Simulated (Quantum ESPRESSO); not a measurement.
# SrFeO3: parallel and opposed starts, part 2 of 3

Wanted: the moments of SrFeO3 and the energy of each order that was tried.

Quantum ESPRESSO 7.5; PBE with U = 4.5 eV on Fe d (ortho-atomic projectors); plane waves with GBRV 1.5 PBE potentials, no spin-orbit coupling.

So far, absolute magnetization (μB): step 2 (run 1 (ferro +)) 4.31.

**3. Run 2 (antiferro q=(0,1/2,1/2) +−)**

The cell is doubled to 10 atoms to hold this order. The wavevector q is in fractions of the reciprocal vectors of the crystal's primitive cell, as the cells of these inputs are built from it; moments change sign between cells as cos(2π q·R).

File pw.in:

```
&CONTROL
  calculation = 'scf'
  prefix = 'pwscf'
  outdir = './tmp'
  pseudo_dir = './pseudo'
  disk_io = 'nowf'
/
&SYSTEM
  ibrav = 0
  celldm(1) = 8
  nat = 10
  ntyp = 4
  ecutwfc = 40
  ecutrho = 280
  nbnd = 58
  occupations = 'smearing'
  smearing = 'fd'
  degauss = 0.00367493
  nspin = 2
  starting_magnetization(1) = 0
  starting_magnetization(2) = 0.25
  starting_magnetization(3) = -0.25
  starting_magnetization(4) = 0
/
&ELECTRONS
  conv_thr = 2d-08
  electron_maxstep = 150
  mixing_beta = 0.3
/
ATOMIC_SPECIES
Sr     87.6200 sr_pbe_v1.uspp.F.UPF
Fe1    55.8450 fe_pbe_v1.5.uspp.F.UPF
Fe2    55.8450 fe_pbe_v1.5.uspp.F.UPF
O      15.9990 o_pbe_v1.2.uspp.F.UPF
CELL_PARAMETERS alat
   0.9044261814408    0.0000000000000    0.0000000000000
   0.0000000000000    1.8088523628816    0.0000000000000
   0.0000000000000    0.9044261814408    0.9044261814408
ATOMIC_POSITIONS crystal
Sr      0.0000000000    0.0000000000    0.0000000000
Sr      0.0000000000    0.5000000000    0.0000000000
Fe1     0.5000000000    0.0000000000    0.5000000000
Fe2     0.5000000000    0.5000000000    0.5000000000
O       0.0000000000    0.0000000000    0.5000000000
O       0.0000000000    0.5000000000    0.5000000000
O       0.5000000000    0.7500000000    0.5000000000
O       0.5000000000    0.2500000000    0.5000000000
O       0.5000000000    0.2500000000    0.0000000000
O       0.5000000000    0.7500000000    0.0000000000
K_POINTS automatic
6 3 6 0 0 0
HUBBARD {ortho-atomic}
U Fe1-3d 4.5000
U Fe2-3d 4.5000
```

Launch:

```bash
$ OMP_NUM_THREADS=1 mpirun -n 4 pw.x -nk 4 -in pw.in > pw.out
```

Output:

```text
[banner, memory and clock lines left out]
Program PWSCF v.7.5 starts

     Message from routine setup:
     using ibrav=0 with symmetry is DISCOURAGED, use correct ibrav instead

     bravais-lattice index     =            0
     lattice parameter (alat)  =       8.0000  a.u.
     unit-cell volume          =     757.5640 (a.u.)^3
     number of atoms/cell      =           10
     number of atomic types    =            4
     number of electrons       =        88.00
     number of Kohn-Sham states=           58
     kinetic-energy cutoff     =      40.0000  Ry
     charge density cutoff     =     280.0000  Ry
     scf convergence threshold =      2.0E-08
     mixing beta               =       0.3000
     number of iterations used =            8  plain     mixing
     Exchange-correlation= SLA  PW   PBE  PBE
                           (   1   4   3   4   0   0   0)
     Hubbard projectors: ortho-atomic
     Hubbard parameters of DFT+U (Dudarev formulation) in eV:
     U(Fe1-3d) =  4.5000
     U(Fe2-3d) =  4.5000

     Internal variables: lda_plus_u =T, lda_plus_u_kind = 0

     Internal variables: orbital_resolved =F, hub_pot_fix =F, apply_U = F

     celldm(1)=   8.000000  celldm(2)=   0.000000  celldm(3)=   0.000000
     celldm(4)=   0.000000  celldm(5)=   0.000000  celldm(6)=   0.000000

     crystal axes: (cart. coord. in units of alat)
               a(1) = (   0.904426   0.000000   0.000000 )
               a(2) = (   0.000000   1.808852   0.000000 )
               a(3) = (   0.000000   0.904426   0.904426 )

     reciprocal axes: (cart. coord. in units 2 pi/alat)
               b(1) = (  1.105673  0.000000  0.000000 )
               b(2) = (  0.000000  0.552837 -0.552837 )
               b(3) = (  0.000000  0.000000  1.105673 )

     PseudoPot. # 1 for Sr read from file:
     sr_pbe_v1.uspp.F.UPF
     Pseudo is Ultrasoft + core correction, Zval = 10.0

     PseudoPot. # 2 for Fe read from file:
     fe_pbe_v1.5.uspp.F.UPF
     Pseudo is Ultrasoft + core correction, Zval = 16.0

     PseudoPot. # 3 for Fe read from file:
     fe_pbe_v1.5.uspp.F.UPF
     Pseudo is Ultrasoft + core correction, Zval = 16.0

     PseudoPot. # 4 for O  read from file:
     o_pbe_v1.2.uspp.F.UPF
     Pseudo is Ultrasoft + core correction, Zval =  6.0

     atomic species   valence    mass     pseudopotential
     Sr               10.00    87.62000     Sr( 1.00)
     Fe1              16.00    55.84500     Fe( 1.00)
     Fe2              16.00    55.84500     Fe( 1.00)
     O                 6.00    15.99900     O ( 1.00)

     Starting magnetic structure
     atomic species   magnetization
     Sr              0.000
     Fe1             0.250
     Fe2            -0.250
     O               0.000

     16 Sym. Ops., with inversion, found ( 8 have fractional translation)

   Cartesian axes

     site n.     atom                  positions (alat units)
         1        Sr     tau(   1) = (   0.0000000   0.0000000   0.0000000  )
         2        Sr     tau(   2) = (   0.0000000   0.9044262   0.0000000  )
         3        Fe1    tau(   3) = (   0.4522131   0.4522131   0.4522131  )
         4        Fe2    tau(   4) = (   0.4522131   1.3566393   0.4522131  )
         5        O      tau(   5) = (   0.0000000   0.4522131   0.4522131  )
         6        O      tau(   6) = (   0.0000000   1.3566393   0.4522131  )
         7        O      tau(   7) = (   0.4522131   1.8088524   0.4522131  )
         8        O      tau(   8) = (   0.4522131   0.9044262   0.4522131  )
         9        O      tau(   9) = (   0.4522131   0.4522131   0.0000000  )
        10        O      tau(  10) = (   0.4522131   1.3566393   0.0000000  )

     number of k points=    24  Fermi-Dirac smearing, width (Ry)=  0.0037
                       cart. coord. in units 2pi/alat
        k(    1) = (   0.0000000   0.0000000   0.0000000), wk =   0.0092593
        k(    2) = (   0.0000000   0.0000000   0.1842789), wk =   0.0370370
        k(    3) = (   0.0000000   0.0000000   0.3685578), wk =   0.0370370
        k(    4) = (   0.0000000   0.0000000  -0.5528367), wk =   0.0092593
        k(    5) = (   0.0000000   0.1842789  -0.1842789), wk =   0.0370370
        [... 19 further k-points ...]

     Dense  grid:    59991 G-vectors     FFT dimensions: (  40,  80,  60)

     Smooth grid:    25957 G-vectors     FFT dimensions: (  30,  60,  45)

     Check: negative core charge=   -0.000023
     Generating pointlists ...
     new r_m :   0.2638 (alat units)  2.1104 (a.u.) for type    1
     new r_m :   0.1865 (alat units)  1.4923 (a.u.) for type    2
     new r_m :   0.1865 (alat units)  1.4923 (a.u.) for type    3
     new r_m :   0.1865 (alat units)  1.4923 (a.u.) for type    4

     Initial potential from superposition of free atoms

     starting charge      85.9327, renormalised to      88.0000

     negative rho (up, down):  6.589E-02 6.589E-02

     STARTING HUBBARD OCCUPATIONS:

     =================== HUBBARD OCCUPATIONS ===================
     ------------------------ ATOM    3 ------------------------
     Tr[ns(  3)] (up, down, total) =   5.00000  0.00000  5.00000
     Atomic magnetic moment for atom   3 =   5.00000
     [... lines left out ...]
     ------------------------ ATOM    4 ------------------------
     Tr[ns(  4)] (up, down, total) =   0.00000  5.00000  5.00000
     Atomic magnetic moment for atom   4 =  -5.00000
     [... lines left out ...]
     Number of occupied Hubbard levels =   10.0000

     Atomic wfc used for Hubbard projectors are orthogonalized

     Starting wfcs are   76 randomized atomic wfcs

     Self-consistent Calculation

     iteration #  1     ecut=    40.00 Ry     beta= 0.30
     Davidson diagonalization with overlap
     ethr =  1.00E-02,  avg # of iterations =  2.0

     =================== HUBBARD OCCUPATIONS ===================
     ------------------------ ATOM    3 ------------------------
     Tr[ns(  3)] (up, down, total) =   4.51264  0.45403  4.96667
     Atomic magnetic moment for atom   3 =   4.05861
     [... lines left out ...]
     ------------------------ ATOM    4 ------------------------
     Tr[ns(  4)] (up, down, total) =   0.45403  4.51263  4.96666
     Atomic magnetic moment for atom   4 =  -4.05859
     [... lines left out ...]
     Number of occupied Hubbard levels =    9.9333

     negative rho (up, down):  6.541E-02 6.541E-02

     total energy              =    -834.29316298 Ry
     estimated scf accuracy    <       2.68782539 Ry

     total magnetization       =     0.00 Bohr mag/cell
     absolute magnetization    =     8.45 Bohr mag/cell

     iteration #  2     ecut=    40.00 Ry     beta= 0.30
     Davidson diagonalization with overlap
     ethr =  3.05E-03,  avg # of iterations =  2.0

     negative rho (up, down):  6.542E-02 6.542E-02

     total energy              =    -834.66576490 Ry
     estimated scf accuracy    <       1.87584867 Ry

     total magnetization       =     0.00 Bohr mag/cell
     absolute magnetization    =     7.07 Bohr mag/cell

     [... further iterations left out ...]

     iteration # 13     ecut=    40.00 Ry     beta= 0.30
     Davidson diagonalization with overlap
     ethr =  3.24E-10,  avg # of iterations =  2.0

     negative rho (up, down):  6.709E-02 6.709E-02

     total energy              =    -834.95539990 Ry
     estimated scf accuracy    <       0.00000004 Ry

     total magnetization       =     0.00 Bohr mag/cell
     absolute magnetization    =     7.96 Bohr mag/cell

     iteration # 14     ecut=    40.00 Ry     beta= 0.30
     Davidson diagonalization with overlap
     ethr =  4.50E-11,  avg # of iterations =  1.8

     negative rho (up, down):  6.709E-02 6.709E-02

     Magnetic moment per site  (integrated on atomic sphere of radius R)
     atom   1 (R=0.264)  charge=  7.5413  magn=  0.0000
     atom   2 (R=0.264)  charge=  7.5413  magn=  0.0000
     atom   3 (R=0.187)  charge= 12.8097  magn=  3.4249
     atom   4 (R=0.187)  charge= 12.8097  magn= -3.4249
     atom   5 (R=0.187)  charge=  5.2872  magn=  0.0518
     atom   6 (R=0.187)  charge=  5.2873  magn= -0.0518
     atom   7 (R=0.187)  charge=  5.2856  magn=  0.0000
     atom   8 (R=0.187)  charge=  5.2856  magn=  0.0000
     atom   9 (R=0.187)  charge=  5.2857  magn=  0.0000
     atom  10 (R=0.187)  charge=  5.2857  magn=  0.0000

     End of self-consistent calculation

     =================== HUBBARD OCCUPATIONS ===================
     ------------------------ ATOM    3 ------------------------
     Tr[ns(  3)] (up, down, total) =   4.73375  1.01931  5.75306
     Atomic magnetic moment for atom   3 =   3.71444
     [... lines left out ...]
     ------------------------ ATOM    4 ------------------------
     Tr[ns(  4)] (up, down, total) =   1.01930  4.73375  5.75305
     Atomic magnetic moment for atom   4 =  -3.71445
     [... lines left out ...]
     Number of occupied Hubbard levels =   11.5061

     [... lines left out ...]
     the Fermi energy is    10.6243 ev

!    total energy              =    -834.95539995 Ry
     estimated scf accuracy    <       0.00000002 Ry
     smearing contrib. (-TS)   =      -0.00199062 Ry
     internal energy E=F+TS    =    -834.95340933 Ry

     The total energy is F=E-TS. E is the sum of the following terms:
     one-electron contribution =    -404.33757032 Ry
     hartree contribution      =     251.13763848 Ry
     xc contribution           =    -139.22438697 Ry
     ewald contribution        =    -542.86214591 Ry
     Hubbard energy            =       0.33305539 Ry

     total magnetization       =     0.00 Bohr mag/cell
     absolute magnetization    =     7.96 Bohr mag/cell

     convergence has been achieved in  14 iterations
```

Run time: 29 s. Hardware: 4 MPI ranks of AMD EPYC 9R45, shared host; peak memory 0.87 GiB.

Spin moment in the atom's sphere by atom:

```
atom  spin moment in the atom's sphere (μB)
 Sr1                                   0.00
 Sr2                                   0.00
 Fe3                                   3.42
 Fe4                                  -3.42
  O5                                   0.05
  O6                                  -0.05
  O7                                   0.00
  O8                                   0.00
  O9                                   0.00
 O10                                   0.00
```

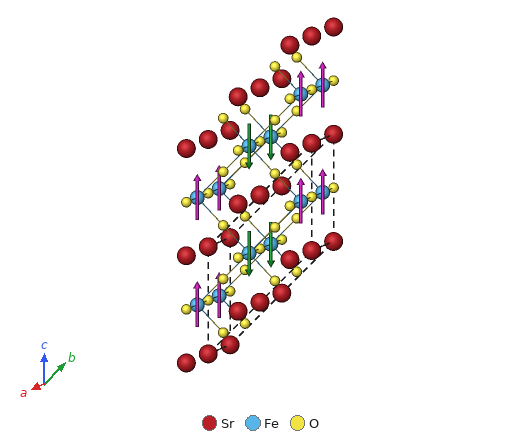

Spin moment in the atom's sphere as arrows, the longest 3.42 μB. Up and down stand for the sign. Arrows give size and sign along the axis of quantisation, drawn up and down the page. The two directions have two colours. 2×1×2 cells are drawn. Some periodic images of atoms are drawn too.

Read from the output:

| Property | Result |
| --- | --- |
| smearing term TS | 0.02708 eV |
| magnetization | 0 μB |
| absolute magnetization | 7.961 μB |
| final state | antiferromagnetic |

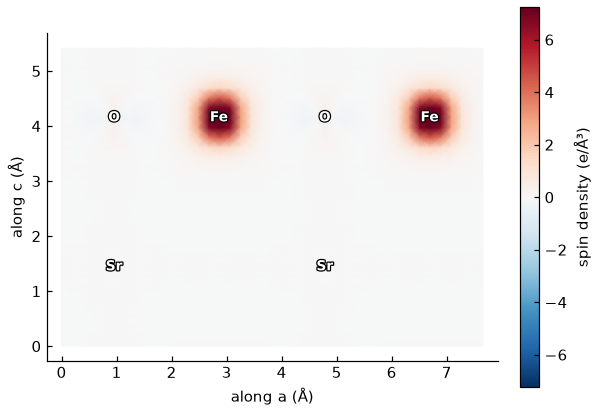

Spin density in the ac plane at fractional y = 0.000, with atoms of Sr and Fe and O within 0.2 Å of it. The map starts off the cell's origin, so that atoms lie inside it.

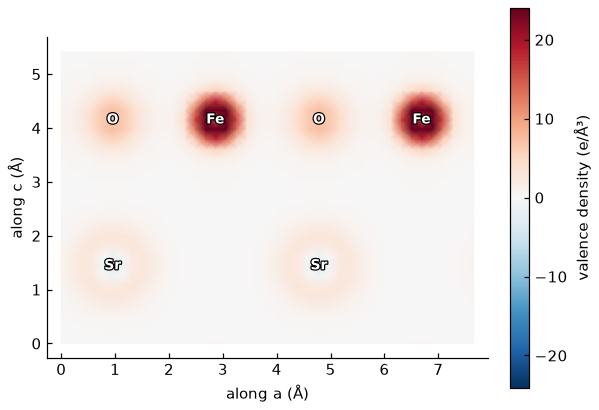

Valence density in the ac plane at fractional y = 0.000, with atoms of Sr and Fe and O within 0.2 Å of it. It is the smooth field of the valence electrons, not physical close to the nuclei. The map starts off the cell's origin, so that atoms lie inside it.

**4. Run 3 (antiferro q=(0,0,1/2) +−)**

This order needs a doubled cell of 10 atoms.

File pw.in:

```
&CONTROL
  calculation = 'scf'
  prefix = 'pwscf'
  outdir = './tmp'
  pseudo_dir = './pseudo'
  disk_io = 'nowf'
/
&SYSTEM
  ibrav = 0
  celldm(1) = 8
  nat = 10
  ntyp = 4
  ecutwfc = 40
  ecutrho = 280
  nbnd = 58
  occupations = 'smearing'
  smearing = 'fd'
  degauss = 0.00367493
  nspin = 2
  starting_magnetization(1) = 0
  starting_magnetization(2) = 0.25
  starting_magnetization(3) = -0.25
  starting_magnetization(4) = 0
/
&ELECTRONS
  conv_thr = 2d-08
  electron_maxstep = 150
  mixing_beta = 0.3
/
ATOMIC_SPECIES
Sr     87.6200 sr_pbe_v1.uspp.F.UPF
Fe1    55.8450 fe_pbe_v1.5.uspp.F.UPF
Fe2    55.8450 fe_pbe_v1.5.uspp.F.UPF
O      15.9990 o_pbe_v1.2.uspp.F.UPF
CELL_PARAMETERS alat
   0.9044261814408    0.0000000000000    0.0000000000000
   0.0000000000000    0.9044261814408    0.0000000000000
   0.0000000000000    0.0000000000000    1.8088523628816
ATOMIC_POSITIONS crystal
Sr      0.0000000000    0.0000000000    0.0000000000
Sr      0.0000000000    0.0000000000    0.5000000000
Fe1     0.5000000000    0.5000000000    0.2500000000
Fe2     0.5000000000    0.5000000000    0.7500000000
O       0.0000000000    0.5000000000    0.2500000000
O       0.0000000000    0.5000000000    0.7500000000
O       0.5000000000    0.0000000000    0.2500000000
O       0.5000000000    0.0000000000    0.7500000000
O       0.5000000000    0.5000000000    0.0000000000
O       0.5000000000    0.5000000000    0.5000000000
K_POINTS automatic
6 6 3 0 0 0
HUBBARD {ortho-atomic}
U Fe1-3d 4.5000
U Fe2-3d 4.5000
```

Output:

```text
     [... lines left out ...]
Program PWSCF v.7.5 starts
     [... lines left out ...]
     number of atoms/cell      =           10
     [... lines left out ...]
     number of electrons       =        88.00
     number of Kohn-Sham states=           58
     kinetic-energy cutoff     =      40.0000  Ry
     charge density cutoff     =     280.0000  Ry
     scf convergence threshold =      2.0E-08
     [... lines left out ...]
     16 Sym. Ops., with inversion, found ( 8 have fractional translation)
     [... lines left out ...]
     number of k points=    20  Fermi-Dirac smearing, width (Ry)=  0.0037
     [... lines left out ...]
     iteration # 14     ecut=    40.00 Ry     beta= 0.30
     [... lines left out ...]
     Magnetic moment per site  (integrated on atomic sphere of radius R)
     atom   1 (R=0.264)  charge=  7.5413  magn= -0.0000
     atom   2 (R=0.264)  charge=  7.5413  magn= -0.0000
     atom   3 (R=0.187)  charge= 12.7983  magn=  3.4525
     atom   4 (R=0.187)  charge= 12.7983  magn= -3.4526
     atom   5 (R=0.187)  charge=  5.2894  magn=  0.0564
     atom   6 (R=0.187)  charge=  5.2894  magn= -0.0564
     atom   7 (R=0.187)  charge=  5.2894  magn=  0.0564
     atom   8 (R=0.187)  charge=  5.2894  magn= -0.0564
     atom   9 (R=0.187)  charge=  5.2868  magn=  0.0000
     atom  10 (R=0.187)  charge=  5.2868  magn=  0.0000
     [... lines left out ...]
     Tr[ns(  3)] (up, down, total) =   4.73835  0.99828  5.73663
     [... lines left out ...]
     Tr[ns(  4)] (up, down, total) =   0.99828  4.73835  5.73663
     [... lines left out ...]
     the Fermi energy is    10.6747 ev
!    total energy              =    -834.97077092 Ry
     estimated scf accuracy    <       0.00000001 Ry
     smearing contrib. (-TS)   =      -0.00133081 Ry
     [... lines left out ...]
     total magnetization       =     0.00 Bohr mag/cell
     absolute magnetization    =     8.26 Bohr mag/cell
     convergence has been achieved in  14 iterations
```

Wall time 22 s (4 MPI ranks); peak memory 0.83 GiB.

Spin moment in the atom's sphere by atom:

| atom | spin moment in the atom's sphere (μB) |
| --- | --- |
| Sr1 | 0.00 |
| Sr2 | 0.00 |
| Fe3 | 3.45 |
| Fe4 | -3.45 |
| O5 | 0.06 |
| O6 | -0.06 |
| O7 | 0.06 |
| O8 | -0.06 |
| O9 | 0.00 |
| O10 | 0.00 |

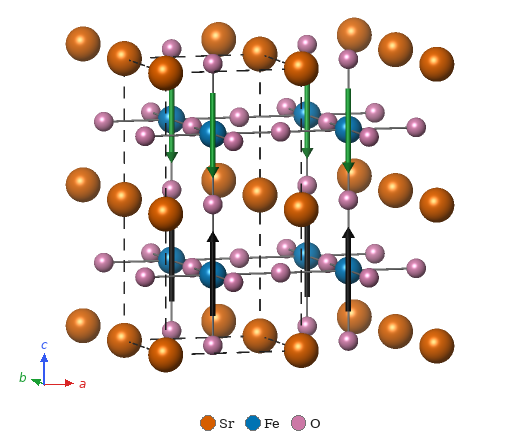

Spin moment in the atom's sphere as arrows, the longest 3.45 μB. Up and down stand for the sign. Arrows give size and sign along the axis of quantisation, drawn up and down the page. The two directions have two colours. 2×2×1 cells are drawn. Some periodic images of atoms are drawn too.

This step gave:

| Property | Result |
| --- | --- |
| smearing term TS | 0.01811 eV |
| magnetization | 0 μB |
| absolute magnetization | 8.255 μB |
| final state | antiferromagnetic |

[end of part 2 of 3]

[Logs and program files are shortened in this print: banners, set-up blocks, solver, clock and traceback lines can be left out without a mark of their own.]

[Logs are printed without paths, hosts, clocks, repeated set-up lines and the standing remarks that a program may print on its own settings, such as how far it seeks lower states.]

[Hosts, paths, dates, database ids (printed as entryN), source tags and the programs' standing remarks are cut or masked in the printed files.]

[Where a cell is said to come from a database of computed structures, the database is the Materials Project.]
